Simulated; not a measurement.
# ScCuO2: starts and ends of a spin-polarised SCF

Aim: see which self-consistent states ScCuO2 reaches from different starts at one fixed geometry, and which of them is lowest. System: ScCuO₂, its experimental structure (space group P6_3/mmc); the cell holds 8 atoms. Source: COD entry 4000161; the sample's temperature and pressure aren't taken into account.

Computed with an electronic-structure code (DFT PBE, PAW, plane waves, scalar-relativistic, unless a step's input says otherwise).

### Step 1. The starting structure

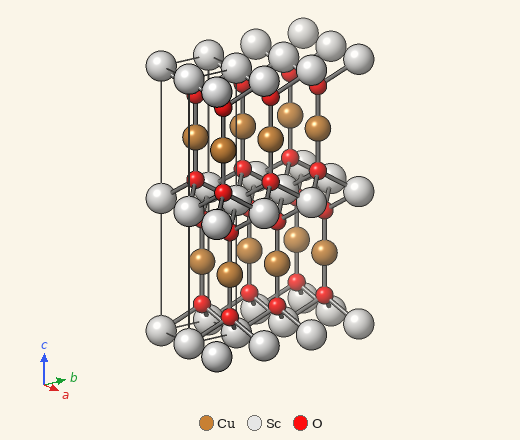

The starting structure, seen slightly off an axis (copper orange, scandium white, oxygen red). 2×3×1 cells are drawn. Atoms on the faces are drawn again on the opposite ones.

Coordinates:

```
Cu Sc O
1.0
     3.21730    0.00000    0.00000
    -1.60865    2.78626    0.00000
     0.00000    0.00000   11.40500
Cu Sc O
2 2 4
Direct
  0.33333 0.66667 0.25000
  0.66667 0.33333 0.75000
  0.00000 0.00000 0.00000
  0.00000 0.00000 0.50000
  0.33333 0.66667 0.08950
  0.66667 0.33333 0.58950
  0.33333 0.66667 0.41050
  0.66667 0.33333 0.91050
```

Labels such as O8 number the atoms in the order of the input file.

The first starts: parallel moments, plain SCF; opposed moments +-, plain SCF; no spin polarisation; spin on, no moments given (the program may seed its own), plain SCF. What is tried next depends on their ends.

“Plain SCF” means no search for lower states. Ends within 0.2 meV/atom and 0.1 μB count as one state.

Site moments are integrals over atomic spheres and don't add up to the total.

### Step 2. Parallel moments, plain SCF

input.yaml reads:

```yaml
crystal:
  lattice:
    - [3.21729847, 0.0, 0.0]
    - [-1.60864924, 2.78626221, 0.0]
    - [0.0, 0.0, 11.405]
  atoms:
    - { symbol: Cu, position: [0.33333333, 0.66666667, 0.25], spin: 1.0 }
    - { symbol: Cu, position: [0.66666667, 0.33333333, 0.75], spin: 1.0 }
    - { symbol: Sc, position: [0.0, 0.0, 0.0] }
    - { symbol: Sc, position: [0.0, 0.0, 0.5] }
    - { symbol: O, position: [0.33333333, 0.66666667, 0.0895] }
    - { symbol: O, position: [0.66666667, 0.33333333, 0.5895] }
    - { symbol: O, position: [0.33333333, 0.66666667, 0.4105] }
    - { symbol: O, position: [0.66666667, 0.33333333, 0.9105] }
magnetization:
  spin_polarized: true
hamiltonian:
  xc: pbe
  pseudopotentials: { kind: paw }
basis:
  ecutwfc: 420
kpoints:
  mp_grid: { grid: [8, 8, 2] }
scf:
  occupations: { method: fermi_dirac, width: 0.1 }
  lower_state_search: "off"
output:
  forces: true
  stress: true
```

Output, shortened:

```text
[...]
Pseudopotentials: kind: paw
Pseudopotential: Cu, paw, valence charge 19, recommended cutoff 420 eV (normal), Cu.paw
Pseudopotential: Sc, paw, valence charge 11, recommended cutoff 420 eV (normal), Sc.paw
Pseudopotential: O, paw, valence charge 6, recommended cutoff 420 eV (normal), O.paw
Functional definition: PBE
[...]
Crystal: 8 atoms, lattice volume = 102.237 Å³
Basis set: ecut = 420 eV, 2031 PW (Γ), exchange–correlation on 48×48×160 points (8 copies of the dense FFT grid, shifted against one another)
Bands: 52, of which v1, the nominal top of the filled ones, is band 42 counted from 1 (41 counted from 0)
Symmetry: 24 space group operations
Space group: P63/mmc (ITA 194), of the structure as read, at distance tolerance 4.7e-5 Å
Magnetic group: BNS 194.263 (UNI 1493), of the structure as read, at distance tolerance 4.7e-5 Å
k-points: 20 of 128
[...]
Starting moments: Σ|m| = 2 μB on 2 of 8 sites
[...]
SCF iter   1: F=—  HF=-19800.255842 eV  |F-HF|=—  |Δ(HF+E_count)|=         —  Δρ=7.14e-2 (↑6.11e-2 ↓7.14e-2)  dr2=1.78e0  dr2_m=3.58e0  M=0.000 μB ∫|m|=0.369 μB  β_m=0.30  ethr=2.11e-3  ⟨swp⟩=1.0  Hψ=8929  notcnv=0
[...]
spin=Collinear: Resta preconditioning applied to the charge; magnetization (m = ρ↑ − ρ↓) channel mixes plain (no charge-response kernel on spin).
[...]
spin-set hold released at iteration 8 (site moments contracting): the magnetisation degrees of freedom join the quasi-Newton model from the next iteration; the mixer history was flushed
[...]
SCF iter  17: F=-19800.758117 eV  HF=-19800.758117 eV  |F-HF|=7.28e-12  |Δ(HF+E_count)|=   1.13e-9  Δρ=2.29e-7 (↑1.29e-7 ↓2.29e-7)  dr2=1.20e-10  dr2_m=4.52e-12  M=-0.000 μB ∫|m|=0.000 μB  ethr=2.17e-12  ⟨swp⟩=1.0  Hψ=5131  notcnv=0
WARN: the starting moments were not kept: the SCF closed with an absolute magnetisation of 2.7e-6 μB, where they sum to 2 μB in size (2 sites). That is at most 0.1 of that sum. Measured as dr2_m measures the in/out step, that magnetisation stands 1.3e-12 eV from none, at or under the [...]
SCF converged after 17 iterations
Magnetization: -0.0000 μB (42.0000 up, 42.0000 down)
Absolute magnetization: 0.0000 μB (∫|ρ↑−ρ↓|, with the PAW one-centre terms)
Spin contamination: 0.0000 ħ² per cell (⟨S²⟩ above its minimum at these occupations)
[...]
Free energy (F): -19800.758117 eV
[...]
E sigma→0 (E₀):  -19800.758114 eV
Entropy (-TS):   -0.000007 eV (-0.001 meV/atom)
Fermi energy:    10.678924 eV
[...]
--- Forces (eV/Å), atoms counted from 1 ---
  atom   1  Cu     0.00000000     0.00000000    -0.00000000
  atom   2  Cu    -0.00000000    -0.00000000     0.00000000
  atom   3  Sc    -0.00000000    -0.00000000    -0.00000000
  atom   4  Sc    -0.00000000     0.00000000     0.00000000
  atom   5  O      0.00000000    -0.00000000    -0.02435323
  atom   6  O     -0.00000000    -0.00000000    -0.02435323
  atom   7  O      0.00000000    -0.00000000     0.02435323
  atom   8  O     -0.00000000    -0.00000000     0.02435323
[...]
--- Stress (GPa, compression-positive) ---
        2.489839       0.000000       0.000000
        0.000000       2.489839       0.000000
        0.000000       0.000000       2.457218
  P = ⅓ Tr σ = 2.4790 GPa (24.790 kbar)
```

Run time: 6 s. Hardware: 2 threads of an x86-64 CPU, shared host; peak memory 0.56 GiB.

End: non-magnetic, a gap of 2.35 eV on the k-mesh.

### Step 3. Opposed moments +-, plain SCF

input.yaml: that of step 2 with these lines changed.

```diff
@@ -7,3 +7,3 @@
     - { symbol: Cu, position: [0.33333333, 0.66666667, 0.25], spin: 1.0 }
-    - { symbol: Cu, position: [0.66666667, 0.33333333, 0.75], spin: 1.0 }
+    - { symbol: Cu, position: [0.66666667, 0.33333333, 0.75], spin: -1.0 }
     - { symbol: Sc, position: [0.0, 0.0, 0.0] }
```

Output, shortened:

```text
[... 13 lines as in an earlier run ...]
Symmetry: 12 space group operations
Space group: P-6m2 (ITA 187), of the structure as read, at distance tolerance 4.7e-5 Å
Magnetic group: BNS 194.267 (UNI 1497), of the structure as read, at distance tolerance 4.7e-5 Å
k-points: 20 of 128 (time reversal used)
[... 8 lines as in an earlier run ...]
Starting moments: Σ|m| = 2 μB on 2 of 8 sites
Starting magnetic order: antiferromagnet; an inversion exchanges its spin sublattices: spin-degenerate at every k-point
[... 3 lines as in an earlier run ...]
SCF iter   1: F=—  HF=-19800.256721 eV  |F-HF|=—  |Δ(HF+E_count)|=         —  Δρ=6.64e-2 (↑6.64e-2 ↓6.64e-2)  dr2=1.78e0  dr2_m=3.57e0  M=-0.000 μB ∫|m|=0.326 μB  β_m=0.30  ethr=2.11e-3  ⟨swp⟩=1.0  Hψ=8870  notcnv=0
[...]
[... 1 line as in an earlier run ...]
[...]
spin-set hold released at iteration 8 (site moments contracting): the magnetisation degrees of freedom join the quasi-Newton model from the next iteration; the mixer history was flushed
[...]
SCF iter  17: F=-19800.758117 eV  HF=-19800.758117 eV  |F-HF|=8.91e-10  |Δ(HF+E_count)|=  9.31e-10  Δρ=6.19e-7 (↑6.19e-7 ↓4.89e-7)  dr2=7.72e-10  dr2_m=1.37e-11  M=0.000 μB ∫|m|=0.000 μB  ethr=2.12e-12  ⟨swp⟩=1.0  Hψ=5094  notcnv=0
WARN: the starting moments were not kept: the SCF closed with an absolute magnetisation of 5.7e-6 μB, where they sum to 2 μB in size (2 sites). That is at most 0.1 of that sum. Measured as dr2_m measures the in/out step, that magnetisation stands 6.8e-12 eV from none, at or under the [...]
SCF converged after 17 iterations
Magnetization: 0.0000 μB (42.0000 up, 42.0000 down)
Absolute magnetization: 0.0000 μB (∫|ρ↑−ρ↓|, with the PAW one-centre terms)
Spin contamination: 0.0000 ħ² per cell (⟨S²⟩ above its minimum at these occupations)
[...]
Free energy (F): -19800.758117 eV
[...]
E sigma→0 (E₀):  -19800.758114 eV
Entropy (-TS):   -0.000007 eV (-0.001 meV/atom)
Fermi energy:    10.678926 eV
[... 30 lines left out: energy terms, forces, stress ...]
```

Wall time 9.1 s (2 threads of an x86-64 CPU, shared host); peak memory 0.52 GiB.

Nothing new: the 17 iterations lead to the state found in step 2 (non-magnetic).

### Step 4. No spin polarisation

input.yaml: that of step 3 with these lines changed.

```diff
@@ -6,4 +6,4 @@
   atoms:
-    - { symbol: Cu, position: [0.33333333, 0.66666667, 0.25], spin: 1.0 }
-    - { symbol: Cu, position: [0.66666667, 0.33333333, 0.75], spin: -1.0 }
+    - { symbol: Cu, position: [0.33333333, 0.66666667, 0.25] }
+    - { symbol: Cu, position: [0.66666667, 0.33333333, 0.75] }
     - { symbol: Sc, position: [0.0, 0.0, 0.0] }
@@ -14,4 +14,2 @@
     - { symbol: O, position: [0.66666667, 0.33333333, 0.9105] }
-magnetization:
-  spin_polarized: true
 hamiltonian:
```

Output, shortened:

```text
[... 12 lines as in an earlier run ...]
Bands: 50, of which v1, the nominal top of the filled ones, is band 42 counted from 1 (41 counted from 0)
[... 10 lines as in an earlier run ...]
[...]
[... 2 lines as in an earlier run ...]
SCF iter   1: F=—  HF=-19800.757095 eV  |F-HF|=—  |Δ(HF+E_count)|=         —  Δρ=1.03e-3  dr2=4.66e-4  ethr=1.77e-3  ⟨swp⟩=5.2  Hψ=3304  notcnv=0
[...]
SCF iter   7: F=-19800.758117 eV  HF=-19800.758117 eV  |F-HF|=9.83e-9  |Δ(HF+E_count)|=   2.50e-8  Δρ=8.25e-6  dr2=5.10e-8  ethr=1.19e-10  ⟨swp⟩=4.0  Hψ=3083  notcnv=0
[...]
SCF converged after 7 iterations
Free energy (F): -19800.758117 eV
[...]
E sigma→0 (E₀):  -19800.758114 eV
Entropy (-TS):   -0.000007 eV (-0.001 meV/atom)
Fermi energy:    10.678961 eV
[... 30 lines left out: energy terms, forces, stress ...]
```

It took 1.9 s on 2 threads of an x86-64 CPU, shared host; peak memory 0.5 GiB.

The run ends in the same state as step 2 (non-magnetic); it took 7 iterations.

### Step 5. Spin on, no moments given (the program may seed its own), plain SCF

input.yaml: that of step 4 with these lines changed.

```diff
@@ -27 +27,3 @@
   stress: true
+magnetization:
+  spin_polarized: true
```

Output, shortened:

```text
band count auto-derived: 52 (N_el = 84.0; filled up to band 42; 51 by the electrons, moments and atoms)
[... 26 lines as in an earlier run ...]
[...]
SCF iter   1: F=—  HF=-19800.686633 eV  |F-HF|=—  |Δ(HF+E_count)|=         —  Δρ=2.45e-2 (↑2.45e-2 ↓2.45e-2)  dr2=1.78e0  dr2_m=0.00e0  M=0.000 μB ∫|m|=0.000 μB  β_m=0.30  ethr=2.11e-3  ⟨swp⟩=1.0  Hψ=4451  notcnv=0
[...]
[... 1 line as in an earlier run ...]
[...]
SCF iter  13: F=-19800.758117 eV  HF=-19800.758117 eV  |F-HF|=2.14e-8  |Δ(HF+E_count)|=   2.91e-8  Δρ=5.87e-6 (↑5.87e-6 ↓5.87e-6)  dr2=9.69e-8  dr2_m=0.00e0  M=0.000 μB ∫|m|=0.000 μB  ethr=1.19e-10  ⟨swp⟩=3.0  Hψ=3741  notcnv=0
[...]
SCF converged after 13 iterations
Magnetization: 0.0000 μB (42.0000 up, 42.0000 down)
Absolute magnetization: 0.0000 μB (∫|ρ↑−ρ↓|)
Spin contamination: 0.0000 ħ² per cell (⟨S²⟩ above its minimum at these occupations)
Per-site moments (μB) at R_I (Å): [(0.0, 0.7550822812499997), (0.0, 0.7550822812499995), (0.0, 0.8742919686952643), (0.0, 0.8742919686952643), (0.0, 0.75508228125), (0.0, 0.7550822812499995), (0.0, 0.7550822812499997), (0.0, 0.7550822812499999)]
Free energy (F): -19800.758117 eV
[...]
E sigma→0 (E₀):  -19800.758114 eV
Entropy (-TS):   -0.000007 eV (-0.001 meV/atom)
Fermi energy:    10.678885 eV
[... 30 lines left out: energy terms, forces, stress ...]
```

Wall time 3.2 s (2 threads of an x86-64 CPU, shared host); peak memory 0.54 GiB.

The run ends in the same state as step 2 (non-magnetic); it took 13 iterations.

### Step 6. Parallel moments scaled by 1.5, plain SCF

input.yaml: that of step 5 with these lines changed.

```diff
@@ -6,4 +6,4 @@
   atoms:
-    - { symbol: Cu, position: [0.33333333, 0.66666667, 0.25] }
-    - { symbol: Cu, position: [0.66666667, 0.33333333, 0.75] }
+    - { symbol: Cu, position: [0.33333333, 0.66666667, 0.25], spin: 1.5 }
+    - { symbol: Cu, position: [0.66666667, 0.33333333, 0.75], spin: 1.5 }
     - { symbol: Sc, position: [0.0, 0.0, 0.0] }
@@ -14,2 +14,4 @@
     - { symbol: O, position: [0.66666667, 0.33333333, 0.9105] }
+magnetization:
+  spin_polarized: true
 hamiltonian:
@@ -27,3 +29 @@
   stress: true
-magnetization:
-  spin_polarized: true
```

Output, shortened:

```text
[... 12 lines as in an earlier run ...]
Bands: 53, of which v1, the nominal top of the filled ones, is band 42 counted from 1 (41 counted from 0)
[... 12 lines as in an earlier run ...]
Starting moments: Σ|m| = 3 μB on 2 of 8 sites
[... 3 lines as in an earlier run ...]
SCF iter   1: F=—  HF=-19799.716931 eV  |F-HF|=—  |Δ(HF+E_count)|=         —  Δρ=1.00e-1 (↑9.09e-2 ↓1.00e-1)  dr2=1.78e0  dr2_m=8.05e0  M=0.000 μB ∫|m|=0.557 μB  β_m=0.30  ethr=2.11e-3  ⟨swp⟩=1.0  Hψ=8963  notcnv=0
[...]
[... 1 line as in an earlier run ...]
[...]
spin-set hold released at iteration 7 (site moments contracting): the magnetisation degrees of freedom join the quasi-Newton model from the next iteration; the mixer history was flushed
[...]
SCF iter  17: F=-19800.758117 eV  HF=-19800.758117 eV  |F-HF|=1.82e-11  |Δ(HF+E_count)|=  5.60e-10  Δρ=1.38e-7 (↑1.32e-7 ↓1.38e-7)  dr2=8.46e-11  dr2_m=3.05e-13  M=0.000 μB ∫|m|=0.000 μB  ethr=1.88e-12  ⟨swp⟩=1.0  Hψ=4926  notcnv=0
WARN: the starting moments were not kept: the SCF closed with an absolute magnetisation of 8.2e-7 μB, where they sum to 3 μB in size (2 sites). That is at most 0.1 of that sum. Measured as dr2_m measures the in/out step, that magnetisation stands 1.4e-13 eV from none, at or under the [...]
SCF converged after 17 iterations
Magnetization: 0.0000 μB (42.0000 up, 42.0000 down)
Absolute magnetization: 0.0000 μB (∫|ρ↑−ρ↓|, with the PAW one-centre terms)
Spin contamination: 0.0000 ħ² per cell (⟨S²⟩ above its minimum at these occupations)
[...]
Free energy (F): -19800.758117 eV
[...]
E sigma→0 (E₀):  -19800.758114 eV
Entropy (-TS):   -0.000007 eV (-0.001 meV/atom)
Fermi energy:    10.678923 eV
[... 30 lines left out: energy terms, forces, stress ...]
```

Wall time 5.6 s (2 threads of an x86-64 CPU, shared host); peak memory 0.57 GiB.

This is the state of step 2 again (non-magnetic), after 17 iterations.

### Step 7. The runs side by side

```csv
step,iterations,state,moments of Cu1 Cu2 (μB),total (μB),gap (eV),pressure (GPa),above lowest (meV/atom)
2,17,1,0.00 0.00,0.00,2.35,2.5,0.0
3,17,1,0.00 0.00,0.00,2.35,2.5,0.0
4,7,1,0.00 0.00,0.00,2.35,2.5,0.0
5,13,1,0.00 0.00,0.00,2.35,2.5,0.0
6,17,1,0.00 0.00,0.00,2.35,2.5,0.0
```

States are numbered from the lowest. Starts by step: 2 parallel moments, plain SCF; 3 opposed moments +-, plain SCF; 4 no spin polarisation; 5 spin on, no moments given (the program may seed its own), plain SCF; 6 parallel moments scaled by 1.5, plain SCF.

The 5 runs of this session took 26 s in all, from 1.9 s to 9.1 s each.

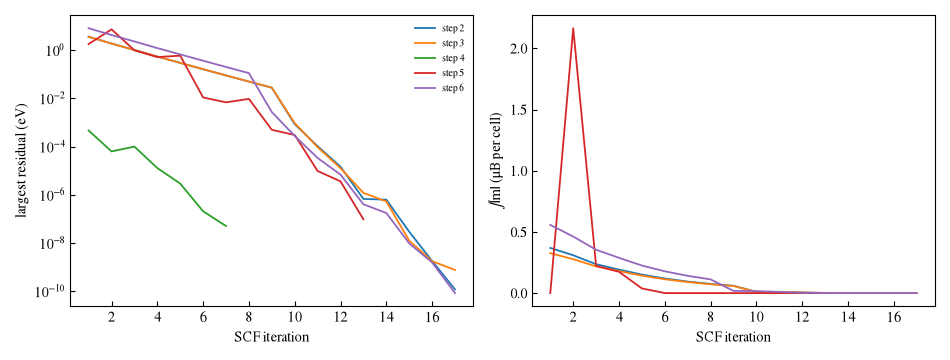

Residual and absolute moment along the iterations.

### Step 8. Results

```
         quantity                    value
  distinct states  1 from 5 converged runs
     lowest state             non-magnetic
     total moment         0.00 μB per cell
gap on the k-mesh                  2.35 eV
         pressure                  2.5 GPa
    largest force               0.024 eV/Å
```

Distinct end states: 1, from 5 converged runs. Spin polarisation gains nothing here: every starting moment dies out. The search isn't exhaustive: larger magnetic cells and non-collinear orders weren't tried.
